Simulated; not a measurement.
# Simulated XPS, UPS and emission spectra of PtAs2, part 2 of 3

What would valence photoemission of PtAs2 look like, and what sets its shape?

DFT, PBEsol, plane-wave PAW, default files, scalar-relativistic (the session's first sound run).

So far: The structure; The base run.

## (3) With spin–orbit coupling

This step: DFT, PBEsol, plane-wave PAW, default files, with spin-orbit coupling.

Spin–orbit coupling splits and shifts levels of heavy atoms, so the bands are solved again with spinors.

Input file input.yaml:

```yaml
crystal:
  lattice:
    - [5.9665, 0.0, 0.0]
    - [0.0, 5.9665, 0.0]
    - [0.0, 0.0, 5.9665]
  atoms:
    - { symbol: Pt, position: [0.0, 0.5, 0.5] }
    - { symbol: Pt, position: [0.5, 0.5, 0.0] }
    - { symbol: Pt, position: [0.5, 0.0, 0.5] }
    - { symbol: Pt, position: [0.0, 0.0, 0.0] }
    - { symbol: As, position: [0.383, 0.117, 0.883] }
    - { symbol: As, position: [0.117, 0.883, 0.383] }
    - { symbol: As, position: [0.883, 0.383, 0.117] }
    - { symbol: As, position: [0.617, 0.617, 0.617] }
    - { symbol: As, position: [0.617, 0.883, 0.117] }
    - { symbol: As, position: [0.883, 0.117, 0.617] }
    - { symbol: As, position: [0.117, 0.617, 0.883] }
    - { symbol: As, position: [0.383, 0.383, 0.383] }
kpoints:
  mp_grid: { grid: [6, 6, 6] }
  band_path:
    path:
      - [[0.0, 0.0, 0.0], [0.0, 0.5, 0.0], [0.5, 0.5, 0.0], [0.0, 0.0, 0.0], [0.5, 0.5, 0.5], [0.0, 0.5, 0.0]]
      - [[0.5, 0.5, 0.5], [0.5, 0.5, 0.0], [0.5, 0.0, 0.0]]
    npoints: 12
scf:
  occupations: { method: fermi_dirac, width: 0.05 }
  n_extra_bands: 56
hamiltonian:
  xc: pbesol
  pseudopotentials: { kind: paw_fr }
output:
  forces: true
  stress: true
  dos:
    projected: true
    de: 0.05
    e_range: [-36, 12]
    nscf_kmesh: { grid: [10, 10, 10] }
    method: { smearing: { sigma: 0.08, scheme: gaussian } }
  fatbands: true
magnetization:
  noncollinear: true
  spin_orbit: true
```

Run with:

```
$ dft run input.yaml --threads 4 --pin off --max-ram 8192MiB --backend cpu --events-out ev --progress --plain --runs-dir out
```

Numbers of over 12 decimals in the logs are rounded to 6 here.

What it wrote:

```text
[...]
non-collinear run that drives no moment, with spin-orbit: no starting moment large enough to seed its density (crystal.atoms[].spin), no starting occupations that ask for one, no magnetisation constraint and no magnetic field, so the semilocal B_xc is pinned to zero
Crystal: 12 atoms, lattice volume = 212.402 Å³
Basis set: ecut = 420 eV, 4139 PW (Γ), exchange–correlation on 80×80×80 points (8 copies of the dense FFT grid, shifted against one another)
Bands: 248, of which v1, the nominal top of the filled ones, is band 192 counted from 1 (191 counted from 0)
Symmetry: 24 space group operations + 24 with time reversal
[...]
k-points: 24 of 216
Projection manifold: j_resolved (fully-relativistic pseudo-atomic orbitals)
[...]
SCF iter   1: F=—  HF=-88187.795465 eV  |F-HF|=—  |Δ(HF+E_count)|=         —  Δρ=9.88e-2  dr2=2.52e1  dr2_m=0.00e0 (ungated)  ethr=3.10e-3  |M|=0.00e0 ∫|m|=0.00e0 μB  |m|>n=0.0e0 m-floor=0.0e0 τ_xc=0.0e0  β_m=0.30  ⟨swp⟩=5.0  Hψ=11561  notcnv=0  defer=762
[...]
spin=Noncollinear: Resta preconditioning applied to the charge; magnetization (m_x, m_y, m_z) channels mix plain (no charge-response kernel on spin).
SCF iter   2: F=—  HF=-88183.384205 eV  |F-HF|=—  |Δ(HF+E_count)|=    4.41e0  Δρ=4.44e-2  dr2=3.20e0  dr2_m=0.00e0 (ungated)  ethr=3.10e-3  |M|=0.00e0 ∫|m|=0.00e0 μB  |m|>n=0.0e0 m-floor=0.0e0 τ_xc=0.0e0  β_m=0.38  ⟨swp⟩=2.0  Hψ=4216  notcnv=0  defer=1084
[...]
SCF iter   9: F=-88182.776892 eV  HF=-88182.776892 eV  |F-HF|=3.54e-9  |Δ(HF+E_count)|=   2.49e-8  Δρ=1.80e-6  dr2=7.60e-9  dr2_m=0.00e0 (ungated)  ethr=5.21e-11  |M|=0.00e0 ∫|m|=0.00e0 μB  |m|>n=0.0e0 m-floor=0.0e0 τ_xc=0.0e0  ⟨swp⟩=9.7  Hψ=13855  notcnv=0
SCF 1 converged in 9 iterations: F = -88182.776892 eV  dr2 = 7.60e-9
[...]
NSCF: frozen V_eff on 86 k-points
[...]
SCF converged after 9 iterations
Magnetization: |M| = 0.0000 μB,  M = (+0.0000, +0.0000, +0.0000) μB
Absolute magnetization: 0.0000 μB (∫|m|)
  site 0: m = (+0.0000, +0.0000, +0.0000) μB, |m| = 0.0000 μB  (R = 1.03 Å)
  site 1: m = (+0.0000, +0.0000, +0.0000) μB, |m| = 0.0000 μB  (R = 1.03 Å)
  site 2: m = (+0.0000, +0.0000, +0.0000) μB, |m| = 0.0000 μB  (R = 1.03 Å)
  site 3: m = (+0.0000, +0.0000, +0.0000) μB, |m| = 0.0000 μB  (R = 1.03 Å)
  site 4: m = (+0.0000, +0.0000, +0.0000) μB, |m| = 0.0000 μB  (R = 1.00 Å)
  site 5: m = (+0.0000, +0.0000, +0.0000) μB, |m| = 0.0000 μB  (R = 1.00 Å)
  site 6: m = (+0.0000, +0.0000, +0.0000) μB, |m| = 0.0000 μB  (R = 1.00 Å)
  site 7: m = (+0.0000, +0.0000, +0.0000) μB, |m| = 0.0000 μB  (R = 1.00 Å)
  site 8: m = (+0.0000, +0.0000, +0.0000) μB, |m| = 0.0000 μB  (R = 1.00 Å)
  site 9: m = (+0.0000, +0.0000, +0.0000) μB, |m| = 0.0000 μB  (R = 1.00 Å)
  site 10: m = (+0.0000, +0.0000, +0.0000) μB, |m| = 0.0000 μB  (R = 1.00 Å)
  site 11: m = (+0.0000, +0.0000, +0.0000) μB, |m| = 0.0000 μB  (R = 1.00 Å)
Free energy (F): -88182.776892 eV
[...]
Internal energy: -88182.775901 eV  (E = F + TS)
E sigma→0 (E₀):  -88182.776397 eV
Entropy (-TS):   -0.000991 eV (-0.083 meV/atom)
Fermi energy:    15.349567 eV
[...]
--- Forces (eV/Å), atoms counted from 1 ---
  atom   1  Pt    -0.00000000     0.00000000    -0.00000000
  atom   2  Pt     0.00000000    -0.00000000     0.00000000
  atom   3  Pt     0.00000000    -0.00000000     0.00000000
  atom   4  Pt     0.00000000    -0.00000000    -0.00000000
  atom   5  As     0.00095538    -0.00095538     0.00095538
  atom   6  As    -0.00095538     0.00095538     0.00095538
  atom   7  As     0.00095538     0.00095538    -0.00095538
  atom   8  As    -0.00095538    -0.00095538    -0.00095538
  atom   9  As    -0.00095538     0.00095538    -0.00095538
  atom  10  As     0.00095538    -0.00095538    -0.00095538
  atom  11  As    -0.00095538    -0.00095538     0.00095538
  atom  12  As     0.00095538     0.00095538     0.00095538
  max |Σ_I F_I| component: 1.95e-18 eV/Å
--- Stress (GPa, compression-positive) ---
        0.916565      -0.000000       0.000000
       -0.000000       0.916565       0.000000
        0.000000       0.000000       0.916565
  P = ⅓ Tr σ = 0.9166 GPa (9.166 kbar)
--- Band table (eV; the first three rows and the last of 24) ---
  k-point 0: bands = [... 188 lower, 14.3298, 14.3298, 14.3298, 14.3298, 15.8622, 15.8622, 15.8622, 15.8622, ... 52 higher]
  k-point 1: bands = [... 188 lower, 14.2965, 14.2965, 14.7607, 14.7607, 15.8860, 15.8860, 15.9465, 15.9465, ... 52 higher]
  k-point 2: bands = [... 188 lower, 14.3088, 14.3088, 14.8925, 14.8925, 16.1558, 16.1558, 16.2880, 16.2880, ... 52 higher]
  k-point 23: bands = [... 188 lower, 14.4968, 14.4968, 14.4968, 14.4968, 15.4702, 15.4702, 15.4702, 15.4702, ... 52 higher]
```

Elapsed: 6.5 min, on 4 threads of AMD EPYC 9B45 (Zen 5), shared host; peak memory 5.9 GiB.

Numbers from this step:

- free energy: -88182.7769 eV
- energy at zero smearing: -88182.7764 eV
- smearing term TS: 9.91e-4 eV
- Fermi energy: 15.35 eV
- pressure: 0.9166 GPa
- gap on the k-mesh: 0.3156 eV
- share of occupied states in no projected shell: 0.0075 of the occupied states in the window
- gap on the path: 0.2767 eV
- least direct gap on the path: 0.9734 eV
- valence top on path: 0.0389 eV

Electronic bands along the path, in eV, zero at the valence-band maximum; v1 is the highest filled band, c1 the lowest empty one:

```csv
point,v4,v3,v2,v1,c1,c2,c3,c4
Γ,-0.82,-0.82,-0.82,-0.82,0.71,0.71,0.71,0.71
X,-0.80,-0.80,-0.80,-0.80,1.51,1.51,1.51,1.51
M,-0.53,-0.53,-0.53,-0.53,1.95,1.95,1.95,1.95
Γ,-0.82,-0.82,-0.82,-0.82,0.71,0.71,0.71,0.71
R,-0.66,-0.66,-0.66,-0.66,0.32,0.32,0.32,0.32
X,-0.80,-0.80,-0.80,-0.80,1.51,1.51,1.51,1.51
jump to R,-0.66,-0.66,-0.66,-0.66,0.32,0.32,0.32,0.32
M,-0.53,-0.53,-0.53,-0.53,1.95,1.95,1.95,1.95
X1,-0.80,-0.80,-0.80,-0.80,1.51,1.51,1.51,1.51
```

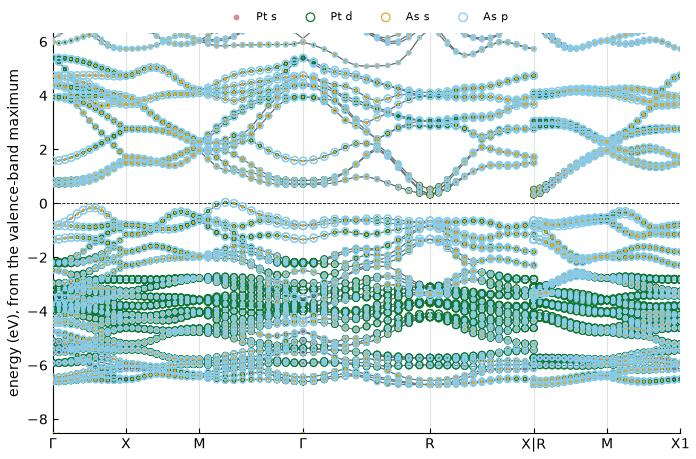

Electronic bands along the path; dots are coloured as in the legend, and their area grows with the weight.

The DOS has structure finer than the step of the table below, so its rows give means over 5 eV, whole bins alone (the curve runs from -35.8 to 9.13 eV). Peaks (eV: height): total -35.4: 261; Pt 5d -5.8: 9.37, -3.8: 11.9, -3.5: 13.5, -2.8: 9.56; As 4p -6.5: 7.32, -6.2: 6.56, -0.9: 6.83, 4.0: 7.90; As 4s -12.2: 9.35, -10.3: 7.96; Pt 6s -10.5: 0.688, -6.6: 1.12, -3.5: 0.706, 6.1: 3.01.

* holds the states left over by the projection beside any projected weight of its own. Table of DOS by E, zero at the valence-band maximum; means over each step; values in states/eV/cell:

| E (eV) | total | Pt 5d | As 4p | As 4s | Pt 6s | Pt 6p* | As 3d |
| --- | --- | --- | --- | --- | --- | --- | --- |
| -20 | 0 | 0 | 0 | 0 | 0 | 0 | 0 |
| -15 | 0.746 | 0.0158 | 0.0854 | 0.512 | 0.129 | 0.00155 | 0 |
| -10 | 2.45 | 0.267 | 0.260 | 1.79 | 0.119 | 0.0122 | 3.9e-4 |
| -5 | 9.63 | 5.90 | 2.99 | 0.302 | 0.342 | 0.0870 | 0.00314 |
| 0 | 5.01 | 1.32 | 3.09 | 0.332 | 0.0623 | 0.213 | 0.00120 |
| 5 | 5.22 | 0.414 | 2.62 | 0.200 | 0.605 | 1.38 | 0.00114 |

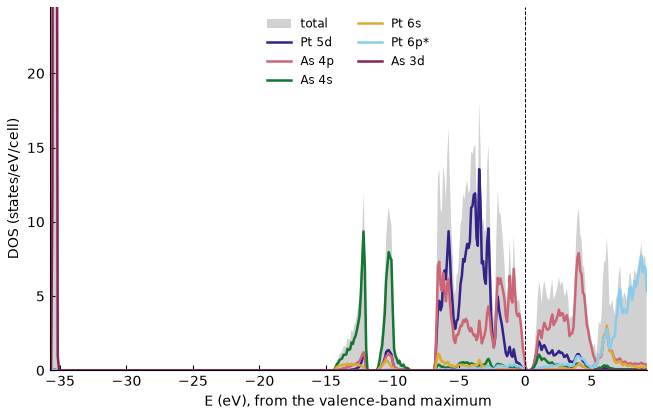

DOS, plotted against E. The peaks of deep states run off the scale.

Maxima picked by a test of local sharpness, so broad peaks and shoulders can be missing; peaks within 0.45 eV of a curve's cut are left out. Valence peaks, by row:

| photon energy (eV) | binding energy (eV) | height (% of the maximum within 13 eV) | main shell | its share (%) |
| --- | --- | --- | --- | --- |
| 21.2 | 10.29 | 10.99 | Pt 5d | 53.14 |
| 21.2 | 5.844 | 85.36 | Pt 5d | 56.69 |
| 21.2 | 3.894 | 100 | Pt 5d | 78.78 |
| 21.2 | 3.494 | 98.04 | Pt 5d | 78.1 |
| 21.2 | 2.844 | 83.88 | Pt 5d | 67.63 |
| 21.2 | 1.944 | 73.5 | As 4p | 58.4 |
| 21.2 | 1.144 | 53.08 | As 4p | 77.27 |
| 21.2 | 0.8942 | 53.08 | As 4p | 80.41 |
| 60 | 12.24 | 7.568 | As 4s | 50.36 |
| 60 | 10.29 | 12.24 | Pt 5d | 60.9 |
| 60 | 5.794 | 62.04 | Pt 5d | 98.45 |
| 60 | 3.844 | 100 | Pt 5d | 99.1 |
| 60 | 2.894 | 72.36 | Pt 5d | 98.44 |
| 60 | 2.044 | 40.82 | Pt 5d | 97.02 |
| 1487 | 12.24 | 21.32 | As 4s | 76.05 |
| 1487 | 10.29 | 28.79 | As 4s | 68.56 |
| 1487 | 5.794 | 68.81 | Pt 5d | 81.64 |
| 1487 | 3.844 | 100 | Pt 5d | 91.15 |
| 1487 | 3.494 | 97.2 | Pt 5d | 90.88 |
| 1487 | 2.844 | 76.64 | Pt 5d | 85.38 |
| 1487 | 1.994 | 50.69 | Pt 5d | 70.89 |
| 1487 | 1.194 | 27.27 | Pt 5d | 50.54 |
| 2150 | 12.24 | 21.2 | As 4s | 77.17 |
| 2150 | 10.29 | 28.72 | As 4s | 69.33 |
| 2150 | 5.794 | 67.54 | Pt 5d | 84.2 |
| 2150 | 3.844 | 100 | Pt 5d | 92.27 |
| 2150 | 3.494 | 97.15 | Pt 5d | 92.05 |
| 2150 | 2.844 | 75.99 | Pt 5d | 87.17 |
| 2150 | 2.044 | 48.91 | Pt 5d | 75.39 |
| 2150 | 1.194 | 25.24 | Pt 5d | 55.28 |
| 8048 | 12.24 | 37.94 | As 4s | 86.72 |
| 8048 | 10.29 | 49.35 | As 4s | 81.18 |
| 8048 | 5.794 | 66.17 | Pt 5d | 84.53 |
| 8048 | 3.844 | 100 | Pt 5d | 90.75 |
| 8048 | 3.494 | 97.16 | Pt 5d | 90.52 |
| 8048 | 2.844 | 76.29 | Pt 5d | 85.4 |
| 8048 | 2.044 | 47.35 | Pt 5d | 76.59 |

Spectra as before, but with a recipe of its own (widths, and in some runs the light), which changes peak heights and what is resolved: Gaussian 0.2 eV, Lorentzian 0.1 eV plus 0.05 times the binding energy, linear light, analyser at 0°, Fermi edge at 300 K; some photon energies differ too.

The two runs compared:

```csv
quantity,this run,base run,difference
gap on the path (eV),0.2767,0.2576,0.0191
least direct gap on the path (eV),0.9734,1.0246,-0.0512
gap on the k-mesh (eV),0.31560,0.29866,0.0169
```

One result that differs is the least direct gap on the path, 0.973 eV against 1.02 eV.

## (4) With LDA

This step: DFT, LDA, plane-wave PAW, default files, scalar-relativistic.

The run is repeated with LDA on the same cell, to see how much the levels hang on the functional.

input.yaml: that of step 3 with these lines changed.

```diff
@@ -27,6 +27,6 @@
   occupations: { method: fermi_dirac, width: 0.05 }
-  n_extra_bands: 56
+  n_extra_bands: 28
 hamiltonian:
-  xc: pbesol
-  pseudopotentials: { kind: paw_fr }
+  xc: lda
+  pseudopotentials: { kind: paw }
 output:
@@ -39,6 +39,2 @@
     nscf_kmesh: { grid: [10, 10, 10] }
-    method: { smearing: { sigma: 0.08, scheme: gaussian } }
   fatbands: true
-magnetization:
-  noncollinear: true
-  spin_orbit: true
```

What it wrote:

```text
[...]
Crystal: 12 atoms, lattice volume = 212.402 Å³
Basis set: ecut = 420 eV, 4139 PW (Γ)
Bands: 124, of which v1, the nominal top of the filled ones, is band 96 counted from 1 (95 counted from 0)
Symmetry: 24 space group operations
[...]
k-points: 24 of 216
[...]
SCF iter   1: F=—  HF=-87176.129278 eV  |F-HF|=—  |Δ(HF+E_count)|=         —  Δρ=7.31e-3  dr2=1.21e-1  ethr=1.77e-3  ⟨swp⟩=5.8  Hψ=10558  notcnv=0  defer=57
[...]
SCF iter   7: F=-87176.100080 eV  HF=-87176.100080 eV  |F-HF|=1.46e-11  |Δ(HF+E_count)|=   1.85e-8  Δρ=1.90e-6  dr2=4.46e-9  ethr=5.21e-11  ⟨swp⟩=8.7  Hψ=12632  notcnv=0
SCF 1 converged in 7 iterations: F = -87176.100080 eV  dr2 = 4.46e-9
[...]
SCF converged after 7 iterations
Free energy (F): -87176.100080 eV
[...]
Internal energy: -87176.098312 eV  (E = F + TS)
E sigma→0 (E₀):  -87176.099196 eV
Entropy (-TS):   -0.001768 eV (-0.147 meV/atom)
Fermi energy:    15.130929 eV
[...]
--- Forces (eV/Å), atoms counted from 1 ---
  atom   1  Pt     0.00000000    -0.00000000     0.00000000
  atom   2  Pt     0.00000000    -0.00000000    -0.00000000
  atom   3  Pt     0.00000000    -0.00000000     0.00000000
  atom   4  Pt     0.00000000    -0.00000000    -0.00000000
  atom   5  As     0.02235732    -0.02235732     0.02235732
  atom   6  As    -0.02235732     0.02235732     0.02235732
  atom   7  As     0.02235732     0.02235732    -0.02235732
  atom   8  As    -0.02235732    -0.02235732    -0.02235732
  atom   9  As    -0.02235732     0.02235732    -0.02235732
  atom  10  As     0.02235732    -0.02235732    -0.02235732
  atom  11  As    -0.02235732    -0.02235732     0.02235732
  atom  12  As     0.02235732     0.02235732     0.02235732
  max |Σ_I F_I| component: 3.47e-18 eV/Å
--- Stress (GPa, compression-positive) ---
       -1.840399      -0.000000       0.000000
       -0.000000      -1.840399       0.000000
        0.000000       0.000000      -1.840399
  P = ⅓ Tr σ = -1.8404 GPa (-18.404 kbar)
--- Band table (eV; the first three rows and the last of 24) ---
  k-point 0: bands = [... 92 lower, 12.5076, 13.9983, 13.9983, 13.9983, 15.6411, 15.6411, 15.6411, 16.5430, ... 24 higher]
  k-point 1: bands = [... 92 lower, 12.9203, 13.9066, 14.0003, 14.5375, 15.6741, 15.6966, 15.7176, 16.7488, ... 24 higher]
  k-point 2: bands = [... 92 lower, 13.5971, 13.6960, 14.0842, 14.6710, 15.9686, 16.0154, 16.0473, 17.1856, ... 24 higher]
  k-point 23: bands = [... 92 lower, 14.2380, 14.2380, 14.2380, 14.2380, 15.2258, 15.2258, 15.2258, 15.2258, ... 24 higher]
```

It took 20 s on 4 threads; peak memory 1.5 GiB; 78 s of CPU time.

This step gave:

| Item | Value |
| --- | --- |
| free energy | -87176.1001 eV |
| energy at zero smearing | -87176.0992 eV |
| smearing term TS | 0.001768 eV |
| Fermi energy | 15.13 eV |
| pressure | -1.840 GPa |
| gap on the k-mesh | 0.2512 eV |
| share of occupied states in no projected shell | 0.0059 of the occupied states in the window |
| gap on the path | 0.2073 eV |
| least direct gap on the path | 0.9878 eV |
| valence top on path | 0.0439 eV |

Electronic bands along the path, in eV, zero at the valence-band maximum; v1 is the highest filled band, c1 the lowest empty one:

```
    point     v4     v3     v2     v1    c1    c2    c3    c4
        Γ  -2.47  -0.98  -0.98  -0.98  0.67  0.67  0.67  1.57
        X  -1.24  -1.24  -0.84  -0.84  1.49  1.49  1.65  1.65
        M  -0.58  -0.58  -0.58  -0.58  1.97  1.97  1.97  1.97
        Γ  -2.47  -0.98  -0.98  -0.98  0.67  0.67  0.67  1.57
        R  -0.74  -0.74  -0.74  -0.74  0.25  0.25  0.25  0.25
        X  -1.24  -1.24  -0.84  -0.84  1.49  1.49  1.65  1.65
jump to R  -0.74  -0.74  -0.74  -0.74  0.25  0.25  0.25  0.25
        M  -0.58  -0.58  -0.58  -0.58  1.97  1.97  1.97  1.97
       X1  -1.24  -1.24  -0.84  -0.84  1.49  1.49  1.65  1.65
```

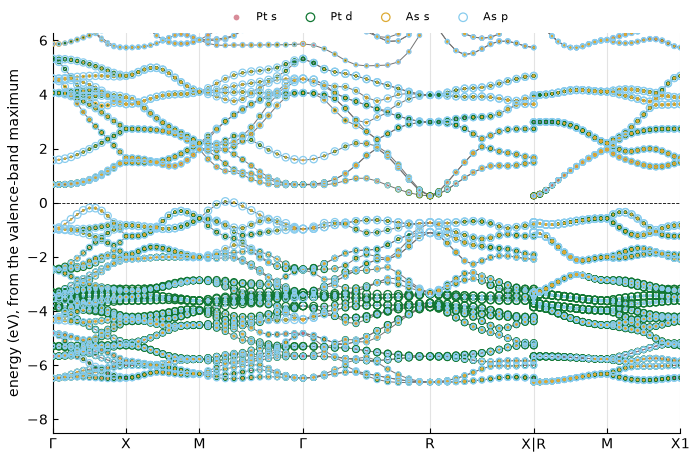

Electronic bands along the path; dots are coloured as in the legend, and their area grows with the weight.

The two runs compared:

| quantity | this run | base run | difference |
| --- | --- | --- | --- |
| gap on the path (eV) | 0.2073 | 0.2576 | -0.0503 |
| least direct gap on the path (eV) | 0.9878 | 1.0246 | -0.0368 |
| gap on the k-mesh (eV) | 0.25118 | 0.29866 | -0.0475 |

The two runs differ clearly in the gap on the path: 0.207 eV against 0.258 eV.

(Continued in part 3 of 3.)

[Logs are printed without paths, hosts, clocks, repeated set-up lines and the standing remarks that a program may print on its own settings, such as how far it seeks lower states.]

[Hosts, paths, dates, database ids (printed as entryN), source tags and the programs' standing remarks are cut or masked in the printed files.]

[Maps of the electrostatic potential energy from the program leave out the sawtooth potential of an applied field or a dipole correction, so their vacuum need not be flat; work functions include it.]

[Peak lists hold at most the 14 tallest peaks of each spectrum; further lines can be left out.]
